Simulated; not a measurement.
**Geometry relaxation, with input and output: Ru6F (part 1 of 2)**

The run: geometry relaxation of Ru6F (slab, 7 atoms in the cell). Method and program: DFT PBE, scalar-relativistic, plane waves, PAW, PAW set soft_1, no spin polarisation.

The structure derives from an entry of the Crystallography Open Database. The input holds or restrains some coordinates. Forces given for the steps count only the free coordinates. Figures and captions count atoms from 1; the log counts them from 0 in places.

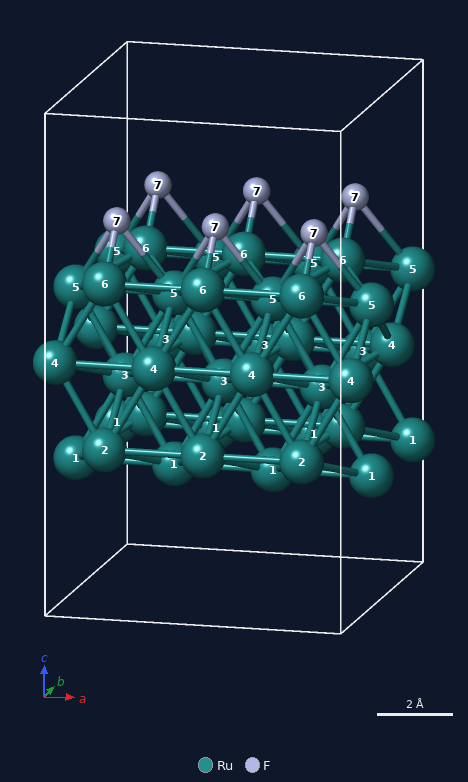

**Figure 1.** The starting structure (ball-and-stick view of the 3 × 2 repeat of the cell, with the vacuum cut short, seen slightly off an axis; atoms are numbered from 1 in the order of the input). An atom can appear more than once, as a periodic image.

**Input**
```yaml
crystal:
  lattice:
    - [2.7197977463, 0.0, 0.0]
    - [0.0, 4.2966597637, 0.0]
    - [0.0, 0.0, 20.8383397658]
  atoms:
    - { symbol: Ru, position: [0.0, 0.75, 0.1919538718] }
    - { symbol: Ru, position: [0.5, 0.25, 0.2296314407] }
    - { symbol: Ru, position: [0.5, 0.75, 0.3049865783] }
    - { symbol: Ru, position: [0.0, 0.25, 0.3407382309] }
    - { symbol: Ru, position: [0.0, 0.75, 0.4168575086] }
    - { symbol: Ru, position: [0.5, 0.25, 0.4481326186] }
    - { symbol: F, position: [0.5, 0.55, 0.5169373951] }
basis:
  ecutwfc: 420
kpoints:
  mp_grid: { grid: [10, 6, 1] }
hamiltonian:
  xc: pbe
  pseudopotentials: { kind: paw, paw: { folder: soft_1 } }
scf:
  occupations: { method: gaussian, width: 0.1 }
output:
  forces: true
  eigenvalues: true
relax:
  adjacent_minimum: "off"
  f_tol: 0.025
  max_steps: 16
  constraints: [{ sites: [0, 1, 2, 3, 4, 5] }, { sites: [6], fix: xy }]
efield:
  axis: 3
  dipole_correction: true
  ramp_width: 0.04
```

Command:
```bash
dft run input.yaml --threads 4 --pin off --max-ram 12288MiB --backend cpu --events-out ev --progress --plain --runs-dir out
```

**The program's output**
```
Engine: dft, aarch64-unknown-linux-gnu
Pseudopotentials: kind: paw
Pseudopotential: Ru, paw, valence charge 16, recommended cutoff 420 eV (normal), [file]
Pseudopotential: F, paw, valence charge 7, recommended cutoff 420 eV (normal), [file]
Functional definition: PBE
  parameter kappa = 0.804
  parameter beta = 0.06672455060314922
  exchange = pbe_x(kappa = kappa, mu = beta*pi^2/3)
  correlation = pbe_c(beta = beta)
Crystal: 7 atoms, lattice volume = 243.518 Å³
Basis set: ecut = 420 eV, 4775 PW (Γ), exchange–correlation on 40×60×288 points (8 copies of the dense FFT grid, shifted against one another)
Bands: 62, of which v1, the nominal top of the filled ones, is band 52 counted from 1 (51 counted from 0)
Symmetry: 2 space group operations
Space group: Pm (ITA 6), of the structure as read, at distance tolerance 6.2e-5 Å
k-points: 24 of 60 (time reversal used)
Non-local potential: Ru, projectors of the file, l = 0: 3, l = 1: 2, l = 2: 2, l = 3: 1
Non-local potential: F, projectors of the file, l = 0: 2, l = 1: 2, l = 2: 1
PAW form: soft (Blöchl's): semilocal exchange-correlation on the pseudo side does not see the compensation charge
PAW one-centre angular grid: Ru, 590 points (default); XC on 64 Gauss nodes
PAW one-centre angular grid: F, 110 points (default); XC on 64 Gauss nodes
Initial density: superposition of atomic densities (neutral atoms: chi_scale 0, normalization atom)
Initial wavefunctions: pseudopotential atomic-orbital guess
Functional: x = pbe(κ = 0.804, μ = 0.2195149727645171), c = pbe(β = 0.06672455060314922)
SCF iter   1: F=—  HF=-36081.003974 eV  |F-HF|=—  |Δ(HF+E_count)|=         —  Δρ=7.76e-2  dr2=1.93e1  ethr=3.10e-3  p=-0.000 e·Å  D=-4.72e-7 V/Å  ΔV_dip=0.00 eV  dr2_dipole=8.94e-1  V_vac-E_F(+/−)=5.79/5.79 eV  ⟨swp⟩=8.5  Hψ=6455  notcnv=0
efield: sawtooth ramp at fractional position 0.8344 (placed from the atoms, in the widest stretch of the axis that holds none; the zero of the levels goes with the place), width 0.0400; the density the first Hamiltonian is built on has a dipole p = -0.000 e·Å; the dipole correction subtracts the counter field D = -4.72e-7 V/Å, which shifts the + side's vacuum level by +0.00 eV against the − side's; the planar-averaged density in the ramp window peaks in size at 2.0e-6 e/Å³
preconditioner: auto → LDOS  [metal: Δε(μ)=0.004 eV  Ē_g=6.098 eV  σ=0.100 eV  W_gap=0.02  n_scr=46 (ndim 8)  ℏωp=17.6 eV  f_vac=0.561  D(μ)=6.51/eV (n_scr^D=36)  β→1.0]
SCF iter   2: F=—  HF=-36081.408490 eV  |F-HF|=—  |Δ(HF+E_count)|=   4.05e-1  Δρ=7.84e-2  dr2=1.98e1  ethr=3.10e-3  p=-0.086 e·Å  D=-6.41e-2 V/Å  ΔV_dip=1.34 eV  dr2_dipole=7.85e-1  V_vac-E_F(+/−)=6.05/4.71 eV  ⟨swp⟩=4.0  Hψ=4162  notcnv=0  defer=49
SCF iter   3: F=—  HF=-36076.392574 eV  |F-HF|=—  |Δ(HF+E_count)|=    5.02e0  Δρ=8.64e-3  dr2=3.23e-1  ethr=3.10e-3  p=-0.066 e·Å  D=-4.90e-2 V/Å  ΔV_dip=1.02 eV  dr2_dipole=1.18e-1  V_vac-E_F(+/−)=6.08/5.06 eV  ⟨swp⟩=3.0  Hψ=3998  notcnv=0  defer=49
SCF iter   4: F=—  HF=-36076.366228 eV  |F-HF|=—  |Δ(HF+E_count)|=   2.63e-2  Δρ=3.67e-3  dr2=4.20e-2  ethr=3.13e-4  p=-0.100 e·Å  D=-7.40e-2 V/Å  ΔV_dip=1.54 eV  dr2_dipole=7.93e-4  V_vac-E_F(+/−)=6.40/4.86 eV  ⟨swp⟩=2.5  Hψ=2473  notcnv=0  defer=49
SCF iter   5: F=—  HF=-36076.362226 eV  |F-HF|=—  |Δ(HF+E_count)|=   4.00e-3  Δρ=8.96e-4  dr2=5.55e-3  ethr=4.07e-5  p=-0.113 e·Å  D=-8.36e-2 V/Å  ΔV_dip=1.74 eV  dr2_dipole=9.64e-4  V_vac-E_F(+/−)=6.52/4.78 eV  ⟨swp⟩=2.6  Hψ=2787  notcnv=0  defer=49
SCF iter   6: F=—  HF=-36076.362841 eV  |F-HF|=—  |Δ(HF+E_count)|=   6.14e-4  Δρ=4.36e-4  dr2=7.43e-4  ethr=5.39e-6  p=-0.115 e·Å  D=-8.51e-2 V/Å  ΔV_dip=1.77 eV  dr2_dipole=1.38e-5  V_vac-E_F(+/−)=6.52/4.74 eV  ⟨swp⟩=2.3  Hψ=2175  notcnv=0  defer=49
SCF iter   7: F=—  HF=-36076.362906 eV  |F-HF|=—  |Δ(HF+E_count)|=   6.56e-5  Δρ=1.35e-4  dr2=1.15e-4  ethr=7.22e-7  p=-0.116 e·Å  D=-8.64e-2 V/Å  ΔV_dip=1.80 eV  dr2_dipole=8.20e-8  V_vac-E_F(+/−)=6.52/4.72 eV  ⟨swp⟩=2.2  Hψ=2276  notcnv=0  defer=49
SCF iter   8: F=-36076.362893 eV  HF=-36076.362893 eV  |F-HF|=3.31e-7  |Δ(HF+E_count)|=   1.30e-5  Δρ=5.14e-5  dr2=1.52e-5  ethr=1.52e-8  p=-0.117 e·Å  D=-8.69e-2 V/Å  ΔV_dip=1.81 eV  dr2_dipole=2.39e-7  V_vac-E_F(+/−)=6.53/4.72 eV  ⟨swp⟩=13.3  Hψ=8624  notcnv=0
SCF 1 converged in 8 iterations: F = -36076.362893 eV  dr2 = 1.52e-5
  greatest PAW one-centre occupation: 1.000 electrons in one spin orbital (limit 2), on the Ru atom at site 3 (counted from 0), in its partial waves of l = 0
relax step   1: F+E_penalty+E_count = -36076.36289292 eV  Δ(F+E_penalty+E_count) = +0.000e0 eV  max|allowed force component| = 6.200e-1 eV/Å  Δτ_max = 0.0000 Å  (8 SCF iters, dr2 threshold 1.56e-5 eV, accepted)
Initial density: handed on by an earlier stage of this run
Initial wavefunctions: those handed on with the density
iter 1 solved again at ethr=2.62e-5 eV; its pass at ethr=3.10e-3 eV (dr2=2.70e-2 eV) is discarded
SCF iter   1: F=—  HF=-36076.379120 eV  |F-HF|=—  |Δ(HF+E_count)|=         —  Δρ=2.15e-3  dr2=2.72e-2  ethr=2.62e-5  p=-0.117 e·Å  D=-8.69e-2 V/Å  ΔV_dip=1.81 eV  dr2_dipole=1.29e-2  V_vac-E_F(+/−)=6.53/4.72 eV  ⟨swp⟩=2.0  Hψ=4070  notcnv=0  defer=40
efield: sawtooth ramp at fractional position 0.8344 (handed on by an earlier solve), width 0.0400; the density the first Hamiltonian is built on has a dipole p = -0.117 e·Å; the dipole correction subtracts the counter field D = -8.69e-2 V/Å, which shifts the + side's vacuum level by +1.81 eV against the − side's; the planar-averaged density in the ramp window peaks in size at 3.3e-6 e/Å³
preconditioner: auto → LDOS  [metal: Δε(μ)=0.005 eV  Ē_g=5.388 eV  σ=0.100 eV  W_gap=0.03  n_scr=46 (ndim 8)  ℏωp=17.6 eV  f_vac=0.568  D(μ)=8.23/eV (n_scr^D=52)  β→1.0]
SCF iter   2: F=—  HF=-36076.376766 eV  |F-HF|=—  |Δ(HF+E_count)|=   2.35e-3  Δρ=1.01e-3  dr2=2.74e-3  ethr=2.62e-5  p=-0.132 e·Å  D=-9.82e-2 V/Å  ΔV_dip=2.05 eV  dr2_dipole=6.30e-4  V_vac-E_F(+/−)=6.76/4.71 eV  ⟨swp⟩=2.0  Hψ=2087  notcnv=0  defer=40
SCF iter   3: F=—  HF=-36076.376417 eV  |F-HF|=—  |Δ(HF+E_count)|=   3.49e-4  Δρ=2.11e-4  dr2=1.83e-4  ethr=2.66e-6  p=-0.129 e·Å  D=-9.59e-2 V/Å  ΔV_dip=2.00 eV  dr2_dipole=1.51e-5  V_vac-E_F(+/−)=6.70/4.71 eV  ⟨swp⟩=2.4  Hψ=2122  notcnv=0  defer=40
SCF iter   4: F=—  HF=-36076.376440 eV  |F-HF|=—  |Δ(HF+E_count)|=   2.28e-5  Δρ=1.04e-4  dr2=4.27e-5  ethr=1.78e-7  p=-0.130 e·Å  D=-9.69e-2 V/Å  ΔV_dip=2.02 eV  dr2_dipole=1.91e-6  V_vac-E_F(+/−)=6.72/4.70 eV  ⟨swp⟩=3.0  Hψ=2704  notcnv=0  defer=40
SCF iter   5: F=-36076.376441 eV  HF=-36076.376444 eV  |F-HF|=2.90e-6  |Δ(HF+E_count)|=   3.98e-6  Δρ=3.97e-5  dr2=7.02e-6  ethr=2.33e-8  p=-0.131 e·Å  D=-9.70e-2 V/Å  ΔV_dip=2.02 eV  dr2_dipole=6.63e-7  V_vac-E_F(+/−)=6.72/4.70 eV  ⟨swp⟩=12.3  Hψ=6770  notcnv=0
SCF 2 converged in 5 iterations: F = -36076.376441 eV  dr2 = 7.02e-6
relax step   2: F+E_penalty+E_count = -36076.37644082 eV  Δ(F+E_penalty+E_count) = -1.355e-2 eV  max|allowed force component| = 1.299e-1 eV/Å  Δτ_max = 0.0365 Å  (5 SCF iters, dr2 threshold 2.40e-5 eV, accepted)
SCF iter   1: F=—  HF=-36076.377430 eV  |F-HF|=—  |Δ(HF+E_count)|=         —  Δρ=5.97e-4  dr2=1.90e-3  ethr=2.03e-5  p=-0.131 e·Å  D=-9.70e-2 V/Å  ΔV_dip=2.02 eV  dr2_dipole=8.84e-4  V_vac-E_F(+/−)=6.73/4.70 eV  ⟨swp⟩=2.0  Hψ=2270  notcnv=0  defer=3
efield: sawtooth ramp at fractional position 0.8344 (handed on by an earlier solve), width 0.0400; the density the first Hamiltonian is built on has a dipole p = -0.131 e·Å; the dipole correction subtracts the counter field D = -9.70e-2 V/Å, which shifts the + side's vacuum level by +2.02 eV against the − side's; the planar-averaged density in the ramp window peaks in size at 3.3e-6 e/Å³
preconditioner: auto → LDOS  [metal: Δε(μ)=0.024 eV  Ē_g=5.368 eV  σ=0.100 eV  W_gap=0.13  n_scr=46 (ndim 8)  ℏωp=17.6 eV  f_vac=0.568  D(μ)=8.24/eV (n_scr^D=52)  β→1.0]
SCF iter   2: F=—  HF=-36076.377225 eV  |F-HF|=—  |Δ(HF+E_count)|=   2.05e-4  Δρ=2.89e-4  dr2=1.85e-4  ethr=1.84e-6  p=-0.135 e·Å  D=-1.00e-1 V/Å  ΔV_dip=2.09 eV  dr2_dipole=3.65e-5  V_vac-E_F(+/−)=6.79/4.70 eV  ⟨swp⟩=2.0  Hψ=2356  notcnv=0  defer=3
SCF iter   3: F=—  HF=-36076.377108 eV  |F-HF|=—  |Δ(HF+E_count)|=   1.17e-4  Δρ=6.69e-5  dr2=2.11e-5  ethr=1.80e-7  p=-0.134 e·Å  D=-9.94e-2 V/Å  ΔV_dip=2.07 eV  dr2_dipole=1.05e-6  V_vac-E_F(+/−)=6.77/4.70 eV  ⟨swp⟩=2.9  Hψ=2235  notcnv=0  defer=3
SCF iter   4: F=—  HF=-36076.377113 eV  |F-HF|=—  |Δ(HF+E_count)|=   5.26e-6  Δρ=3.11e-5  dr2=4.26e-6  ethr=2.05e-8  p=-0.134 e·Å  D=-9.97e-2 V/Å  ΔV_dip=2.08 eV  dr2_dipole=6.98e-8  V_vac-E_F(+/−)=6.78/4.70 eV  ⟨swp⟩=3.1  Hψ=2588  notcnv=0  defer=3
SCF iter   5: F=-36076.377116 eV  HF=-36076.377115 eV  |F-HF|=4.93e-7  |Δ(HF+E_count)|=   1.72e-6  Δρ=1.15e-5  dr2=5.56e-7  ethr=1.02e-9  p=-0.134 e·Å  D=-9.97e-2 V/Å  ΔV_dip=2.08 eV  dr2_dipole=5.14e-8  V_vac-E_F(+/−)=6.78/4.70 eV  ⟨swp⟩=11.6  Hψ=6754  notcnv=0
SCF 3 converged in 5 iterations: F = -36076.377116 eV  dr2 = 5.56e-7
relax step   3: F+E_penalty+E_count = -36076.37711569 eV  Δ(F+E_penalty+E_count) = -6.749e-4 eV  max|allowed force component| = 2.985e-3 eV/Å  Δτ_max = 0.0101 Å  (5 SCF iters, dr2 threshold 1.05e-6 eV, accepted)
iter 1 solved again at ethr=5.82e-10 eV; its pass at ethr=3.10e-3 eV (dr2=6.00e-7 eV) is discarded
SCF iter   1: F=—  HF=-36076.377230 eV  |F-HF|=—  |Δ(HF+E_count)|=         —  Δρ=1.21e-5  dr2=5.89e-7  ethr=5.82e-10  p=-0.134 e·Å  D=-9.97e-2 V/Å  ΔV_dip=2.08 eV  dr2_dipole=4.99e-8  V_vac-E_F(+/−)=6.78/4.70 eV  ⟨swp⟩=1.9  Hψ=3757  notcnv=0
efield: sawtooth ramp at fractional position 0.8344 (handed on by an earlier solve), width 0.0400; the density the first Hamiltonian is built on has a dipole p = -0.134 e·Å; the dipole correction subtracts the counter field D = -9.97e-2 V/Å, which shifts the + side's vacuum level by +2.08 eV against the − side's; the planar-averaged density in the ramp window peaks in size at 3.2e-6 e/Å³
preconditioner: auto → LDOS  [metal: Δε(μ)=0.025 eV  Ē_g=5.365 eV  σ=0.100 eV  W_gap=0.14  n_scr=46 (ndim 8)  ℏωp=17.6 eV  f_vac=0.568  D(μ)=8.26/eV (n_scr^D=52)  β→1.0]
SCF iter   2: F=—  HF=-36076.377116 eV  |F-HF|=—  |Δ(HF+E_count)|=   1.14e-4  Δρ=6.63e-6  dr2=1.08e-7  ethr=5.72e-10  p=-0.134 e·Å  D=-9.97e-2 V/Å  ΔV_dip=2.08 eV  dr2_dipole=4.13e-9  V_vac-E_F(+/−)=6.78/4.70 eV  ⟨swp⟩=2.9  Hψ=2207  notcnv=0
SCF iter   3: F=-36076.377116 eV  HF=-36076.377116 eV  |F-HF|=3.63e-8  |Δ(HF+E_count)|=   1.27e-7  Δρ=2.43e-6  dr2=2.87e-8  ethr=9.71e-11  p=-0.134 e·Å  D=-9.97e-2 V/Å  ΔV_dip=2.08 eV  dr2_dipole=1.97e-9  V_vac-E_F(+/−)=6.78/4.70 eV  ⟨swp⟩=6.9  Hψ=6108  notcnv=0
SCF 4 converged in 3 iterations: F = -36076.377116 eV  dr2 = 2.87e-8
relax step   4: F+E_penalty+E_count = -36076.37711618 eV  Δ(F+E_penalty+E_count) = -4.881e-7 eV  max|allowed force component| = 2.922e-3 eV/Å  Δτ_max = 0.0000 Å  (3 SCF iters, accepted)
```

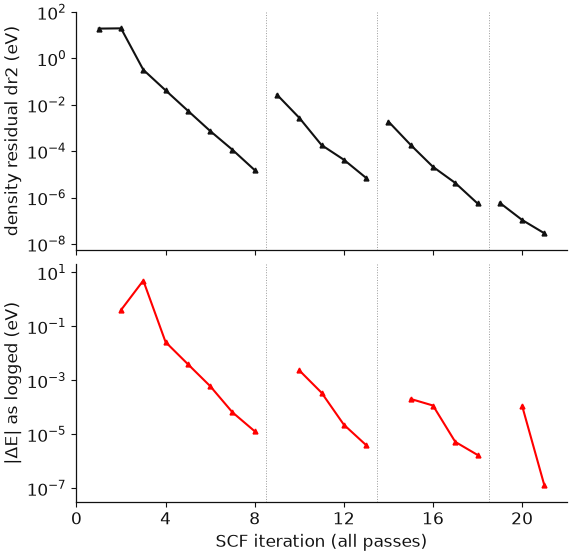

**Figure 2.** Convergence of the self-consistent field: density residual dr2 and size of the energy change against the SCF iteration. The dotted lines part the SCF passes of the relaxation: geometry steps, rejected trials and re-solves on a re-selected basis. The passes take 8, 5, 5 and 3 iterations.

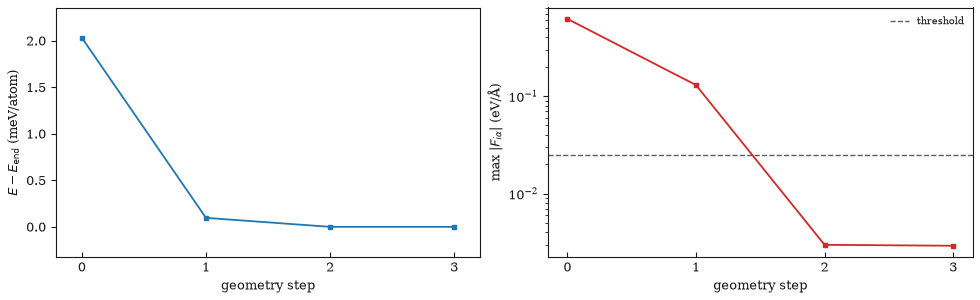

**Figure 3.** Progress of the restrained relaxation, step by step (the first geometry is step 0 here and step 1 in the log).

A run of the PBE relaxation behind this (7 atoms in its input) took 21 s on 4 threads of Intel Xeon Platinum 8488C (Sapphire Rapids), with a peak memory of 0.81 GiB. The host was shared, and the program was a development build.
